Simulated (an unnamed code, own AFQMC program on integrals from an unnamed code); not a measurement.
# NO (doublet): quantum Monte Carlo beside coupled cluster at distance N1–O2 = 1.595 Å, cc-pVDZ, part 2 of 2

unnamed code, Gaussian basis, and an in-house AFQMC program on its integrals; all values are calculated; cc-pVDZ, frozen cores. Earlier steps stand in the parts before.

### 12 CCSD(T) on ROHF

in.yaml

```yaml
crystal:
  periodic: [false, false, false]
  atoms:
    - {symbol: N, position_ang: [0.000000, 0.000000, 0.000000]}
    - {symbol: O, position_ang: [0.000000, 0.000000, 1.595000]}
basis:
  gaussian: {orbitals: cc-pVDZ}
magnetization: {spin_polarized: false, initial_magnetization: 1}
correlation: {method: ccsd_t, electrons: outside_noble_gas, hamiltonian_folder: ham}
```

On the command line:

```sh
$ dft run in.yaml --threads 1 --pin off --events-out ev --progress --plain --max-ram 1382MiB
```

Output (excerpt; [...] marks lines left out):

```text
Functional definition: HF
  name "HF"
  cite "Fock, Z. Phys. 61, 126 (1930) doi:10.1007/BF01340294"
  parent pbe
[...]
269 factors; integrals over basis functions are off by at most 1.7e-3 eV
[...]
mean field -3511.85474180 eV, -129.0582813407 hartree, gradient 5.5e-6 eV, S^2 0.750000; 10 other end points of the search recorded, 0 dependent functions left out
[...]
determinant -3511.85474180 eV, -129.0582813407 hartree, with singles and doubles -3521.78729260 eV, -129.4232958499 hartree
determinant -3511.36912680 eV, -129.0404353186 hartree, with singles and doubles -3522.30115876 eV, -129.4421800831 hartree
determinant -3510.96120519 eV, -129.0254444756 hartree, with singles and doubles -3521.63487889 eV, -129.4176947495 hartree
determinant -3510.62922589 eV, -129.0132444614 hartree, with singles and doubles -3518.92837897 eV, -129.3182327120 hartree
[...]
determinant -3511.85474180 eV, -129.0582813407 hartree, with singles and doubles -3522.18539884 eV, -129.4379259843 hartree
determinant -3511.36912680 eV, -129.0404353186 hartree, with singles and doubles -3522.35776199 eV, -129.4442602133 hartree
unrestricted determinant -3514.93645540 eV, -129.1715322263 hartree, S^2 1.9602
2 core orbitals not correlated: weight in the atoms' cores, before any rotation towards them, 1.000 or more for the frozen orbitals, at most 0.000 for the correlated occupied ones
reference -3511.36912680 eV, -129.0404353186 hartree; 6, 5 occupied and 20, 21 virtual orbitals, 269 factors
second order -10.39427267 eV of doubles, -0.09501994 eV of singles
cycle   1  -10.98862975 eV  change    5.4e-6 eV  update   3.6e-6
[...]
cycle   3  -10.98861543 eV  change    7.8e-6 eV  update   1.6e-6
perturbative correction -0.93380813 eV, -0.0343168159 hartree
WARN: these amplitudes may be one of several solutions (largest doubles amplitude 0.26, level shift 0.05 eV)
Total energy: -3523.29155036 eV, -129.4785763030 hartree
```

Run time: 2.2 s. Hardware: 1 thread of Arm Neoverse V1, shared host.

From the report: correlation -11.9224 eV; T1 0.110; largest double amplitude 0.26. The report flags that the cluster equations may have other roots.

This run also writes the integrals to the folder ham.

### 13 CCSDT(Q) on ROHF

Changes to in.yaml since step 12:

```diff
@@ -8,2 +8,2 @@
 magnetization: {spin_polarized: false, initial_magnetization: 1}
-correlation: {method: ccsd_t, electrons: outside_noble_gas, hamiltonian_folder: ham}
+correlation: {method: ccsdt_q, electrons: outside_noble_gas}
```

Same command.

Output (excerpt; [...] marks lines left out):

```text
Functional definition: HF
  name "HF"
  cite "Fock, Z. Phys. 61, 126 (1930) doi:10.1007/BF01340294"
  parent pbe
[...]
458 factors; integrals over basis functions are off by at most 8.9e-8 eV
[...]
mean field -3511.85475675 eV, -129.0582818899 hartree, gradient 5.6e-6 eV, S^2 0.750000; 10 other end points of the search recorded, 0 dependent functions left out
[...]
determinant -3511.85475675 eV, -129.0582818899 hartree, with singles and doubles -3521.78731059 eV, -129.4232965109 hartree
determinant -3511.36914310 eV, -129.0404359176 hartree, with singles and doubles -3522.30117430 eV, -129.4421806541 hartree
determinant -3510.96122331 eV, -129.0254451417 hartree, with singles and doubles -3521.63489380 eV, -129.4176952971 hartree
determinant -3510.62924015 eV, -129.0132449857 hartree, with singles and doubles -3518.92840060 eV, -129.3182335068 hartree
[...]
determinant -3511.85475675 eV, -129.0582818899 hartree, with singles and doubles -3522.18541306 eV, -129.4379265071 hartree
determinant -3511.36914310 eV, -129.0404359176 hartree, with singles and doubles -3522.35777698 eV, -129.4442607643 hartree
unrestricted determinant -3514.93646953 eV, -129.1715327456 hartree, S^2 1.9602
2 core orbitals not correlated: weight in the atoms' cores, before any rotation towards them, 1.000 or more for the frozen orbitals, at most 0.000 for the correlated occupied ones
reference -3511.36914310 eV, -129.0404359176 hartree; 6, 5 occupied and 20, 21 virtual orbitals, 458 factors
second order -10.39428123 eV of doubles, -0.09502002 eV of singles
cycle   1  -10.98862713 eV  change    6.7e-6 eV  update   1.2e-1
[...]
cycle  32  -11.83245702 eV  change   -1.1e-7 eV  update   3.1e-7
perturbative correction -0.12403306 eV, -0.0045581308 hartree
WARN: these amplitudes may be one of several solutions (largest doubles amplitude 0.34, level shift 0.05 eV)
Total energy: -3523.32563318 eV, -129.4798288235 hartree
```

It took 12 s on 1 thread of Arm Neoverse V1, shared host.

From the report: correlation -11.9565 eV; T1 0.105; largest double amplitude 0.34. The report flags that the cluster equations may have other roots.

### 14 Phaseless AFQMC, CISD trial on ROHF

It reads the integrals that the CCSD(T) run on this determinant wrote.

On the command line:

```sh
$ afqmc ham --method phaseless --trial cisd --walkers 60 --populations 1 --least-time 40 --time-step 0.005 --steps-per-block 50 --equilibration-blocks 40 --max-blocks 300 --target-error 0.0008 --factor-cut 1e-05 --start spin_pure --seed 273 --release-times 0.24,0.51,0.99,1.62,2.4 --release-step 0.03 --release-every 4 --taylor-order 6
```

Output:

```text
orbitals 26  electrons 6 5  factors 176 of 269
reference energy -129.04043532 Eh
CCSD correlation -0.40382411 Eh in 22 cycles, weight of the determinant in the CISD state 0.6630
energy of the start -129.444259 Eh
 block  time / (1/Eh)  mean weight  energy / Eh
     1     0.250  1.0008  -129.440325
     2     0.500  1.0015  -129.449385
     3     0.750  0.9996  -129.457855
     4     1.000  1.0000  -129.456055
     5     1.250  0.9978  -129.449864
     6     1.500  0.9985  -129.465498
     7     1.750  0.9997  -129.478994
     8     2.000  1.0031  -129.466737
     9     2.250  0.9970  -129.459206
    10     2.500  1.0020  -129.479884
    17     4.250  1.0042  -129.482785
    25     6.250  1.0005  -129.457737
    33     8.250  1.0003  -129.487559
    41    10.250  0.9995  -129.520979
    49    12.250  0.9973  -129.471774
    57    14.250  0.9978  -129.439109
    65    16.250  0.9992  -129.465634
    73    18.250  0.9997  -129.490166
    81    20.250  1.0008  -129.455255
    89    22.250  1.0019  -129.473809
    97    24.250  1.0014  -129.450883
   105    26.250  0.9965  -129.459379
   113    28.250  1.0043  -129.456114
   121    30.250  1.0022  -129.463981
   129    32.250  0.9991  -129.500152
   137    34.250  1.0003  -129.480519
   145    36.250  0.9971  -129.439950
   153    38.250  1.0011  -129.453025
   161    40.250  0.9992  -129.474167
   169    42.250  0.9953  -129.462357
   177    44.250  1.0007  -129.443675
   185    46.250  1.0025  -129.451060
   193    48.250  0.9963  -129.456445
   201    50.250  0.9975  -129.444028
   209    52.250  1.0021  -129.469000
   217    54.250  0.9998  -129.473302
   225    56.250  1.0015  -129.499315
   233    58.250  0.9975  -129.452273
   241    60.250  0.9995  -129.489347
   249    62.250  0.9996  -129.496925
   257    64.250  0.9985  -129.469739
   265    66.250  0.9987  -129.451861
   273    68.250  1.0024  -129.508708
   281    70.250  0.9988  -129.478081
   289    72.250  1.0009  -129.474213
   297    74.250  1.0045  -129.475564
   305    76.250  1.0003  -129.502503
   313    78.250  1.0000  -129.446367
   321    80.250  0.9991  -129.440673
   329    82.250  0.9973  -129.461478
   337    84.250  0.9974  -129.503604
blocks merged  error / Eh  count
     1  0.001437  300
     2  0.001657  150
     4  0.001855  75
     8  0.001880  37
    16  0.001997  18
    32  0.001704  9
released: time / (1/Eh)  energy / Eh  error  mean overlap
  0.24  -129.472391  0.002825  0.9987
  0.51  -129.475927  0.003000  0.9961
  0.99  -129.473031  0.003270  1.0178
  1.62  -129.475250  0.003678  1.0094
  2.40  -129.471538  0.007197  1.0251
energy -129.470294 +/- 0.001997 Eh
```

Energy -3523.0662 ± 0.0543 eV. Caveats: constraint bias not in the error; error above the target; other roots.

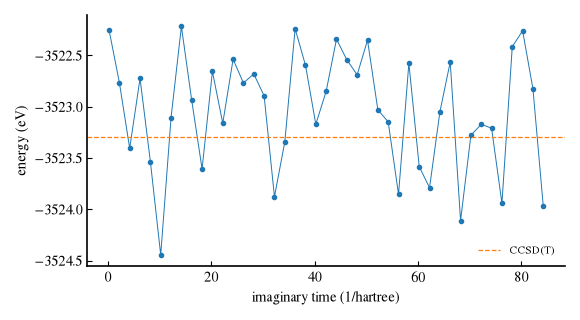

Block energies along the walk.

### 15 Phaseless AFQMC, single-determinant trial on ROHF

It reads the integrals that the CCSD(T) run on this determinant wrote.

On the command line:

```sh
$ afqmc ham --method phaseless --trial hf --walkers 120 --populations 1 --least-time 40 --time-step 0.005 --steps-per-block 20 --equilibration-blocks 160 --max-blocks 600 --target-error 0.0024000000000000002 --factor-cut 1e-05 --start spin_pure --seed 2655 --taylor-order 6
```

Output:

```text
orbitals 26  electrons 6 5  factors 176 of 269
reference energy -129.04043532 Eh
CCSD correlation -0.40382411 Eh in 22 cycles, weight of the determinant in the CISD state 0.6630
energy of the start -129.040437 Eh
 block  time / (1/Eh)  mean weight  energy / Eh
     1     0.100  1.0013  -129.144833
     2     0.200  1.0009  -129.221496
     3     0.300  1.0028  -129.263518
     4     0.400  1.0006  -129.308150
     5     0.500  1.0020  -129.332410
     6     0.600  1.0037  -129.365600
     7     0.700  1.0000  -129.353235
     8     0.800  1.0001  -129.351971
     9     0.900  1.0013  -129.337519
    10     1.000  1.0021  -129.359379
    20     2.000  0.9988  -129.467928
    39     3.900  0.9961  -129.420844
    58     5.800  0.9981  -129.496924
    77     7.700  0.9966  -129.383143
    96     9.600  0.9993  -129.442051
   115    11.500  0.9987  -129.429334
   134    13.400  0.9983  -129.421517
   153    15.300  1.0000  -129.456726
   172    17.200  0.9995  -129.340146
   191    19.100  1.0021  -129.451268
   210    21.000  0.9994  -129.417287
   229    22.900  1.0017  -129.449422
   248    24.800  1.0011  -129.463165
   267    26.700  1.0005  -129.402168
   286    28.600  1.0006  -129.555758
   305    30.500  0.9967  -129.495885
   324    32.400  0.9967  -129.388241
   343    34.300  1.0022  -129.381327
   362    36.200  0.9962  -129.502320
   381    38.100  0.9989  -129.430852
   400    40.000  0.9992  -129.462278
   419    41.900  0.9983  -129.456022
   438    43.800  1.0005  -129.463488
   457    45.700  1.0002  -129.437877
   476    47.600  0.9910  -129.478130
   495    49.500  0.9990  -129.421889
   514    51.400  1.0018  -129.421155
   533    53.300  1.0009  -129.391139
   552    55.200  1.0016  -129.428010
   571    57.100  0.9974  -129.379868
   590    59.000  1.0010  -129.644272
   609    60.900  1.0002  -129.430643
   628    62.800  0.9970  -129.342885
   647    64.700  0.9987  -129.421994
   666    66.600  0.9999  -129.405957
   685    68.500  1.0013  -129.413381
   704    70.400  1.0001  -129.483648
   723    72.300  0.9996  -129.379510
   742    74.200  0.9961  -129.579985
blocks merged  error / Eh  count
     1  0.002586  600
     2  0.003455  300
     4  0.004445  150
     8  0.005769  75
    16  0.006312  37
    32  0.006459  18
    64  0.006673  9
energy -129.444097 +/- 0.006459 Eh
```

Energy -3522.3533 ± 0.1758 eV. Caveats: constraint bias not in the error; error above the target; other roots.

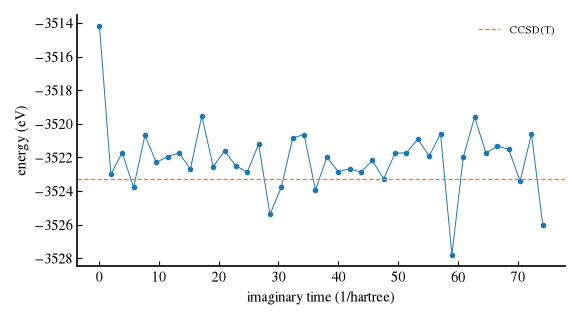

Block energies along the walk.

### 16 AFQMC on the ladder

On the UHF determinant, counted from CCSDT(Q) (a yardstick, not exact):

| level | energy (eV) | from CCSDT(Q) (kcal/mol) | statistical error (kcal/mol) |
| --- | --- | --- | --- |
| HF | -3514.9365 | +193.71 |  |
| MP2 | -3521.0929 | +51.74 |  |
| CCSD | -3522.6524 | +15.78 |  |
| CCSD(T) | -3523.0074 | +7.59 |  |
| CCSDT(Q) | -3523.3366 | 0.00 |  |
| Phaseless AFQMC, single-determinant trial, step 0.005, 120 walkers | -3523.4767 | -3.23 | 2.04 |

On the ROHF determinant, counted from CCSDT(Q) (a yardstick, not exact):

| level | energy (eV) | from CCSDT(Q) (kcal/mol) | statistical error (kcal/mol) |
| --- | --- | --- | --- |
| HF | -3511.3691 | +275.72 |  |
| MP2 | -3521.8584 | +33.83 |  |
| CCSD | -3522.3577 | +22.32 |  |
| CCSD(T) | -3523.2916 | +0.79 |  |
| CCSDT(Q) | -3523.3256 | 0.00 |  |
| Phaseless AFQMC, CISD trial, step 0.005, 60 walkers | -3523.0662 | +5.98 | 1.25 |
| Phaseless AFQMC, single-determinant trial, step 0.005, 120 walkers | -3522.3533 | +22.42 | 4.05 |

The functionals' totals stand on their own zeros and serve differences with other points: PBE -3527.629 eV; r2SCAN -3529.413 eV; PBE0 -3527.083 eV; B3LYP -3530.988 eV; wB97M-V -3529.865 eV; B2PLYP -3527.885 eV.

### 17 Summary of results

What follows sums up all 2 parts.

| quantity | value |
| --- | --- |
| CCSD(T) on UHF from CCSDT(Q) | +7.59 kcal/mol |
| Phaseless AFQMC, single-determinant trial on UHF from CCSDT(Q) | -3.23 ± 2.04 kcal/mol |
| CCSD(T) on ROHF from CCSDT(Q) | +0.79 kcal/mol |
| Phaseless AFQMC, CISD trial on ROHF from CCSDT(Q) | +5.98 ± 1.25 kcal/mol |
| Phaseless AFQMC, single-determinant trial on ROHF from CCSDT(Q) | +22.42 ± 4.05 kcal/mol |

On ROHF the phaseless walk with the CISD trial lies +5.98 kcal/mol from CCSDT(Q), 5 times its error bar. A single-determinant trial moves the result by +16.44 kcal/mol. Error bars are statistical and leave out the constraint, the time step and what remains of the start.
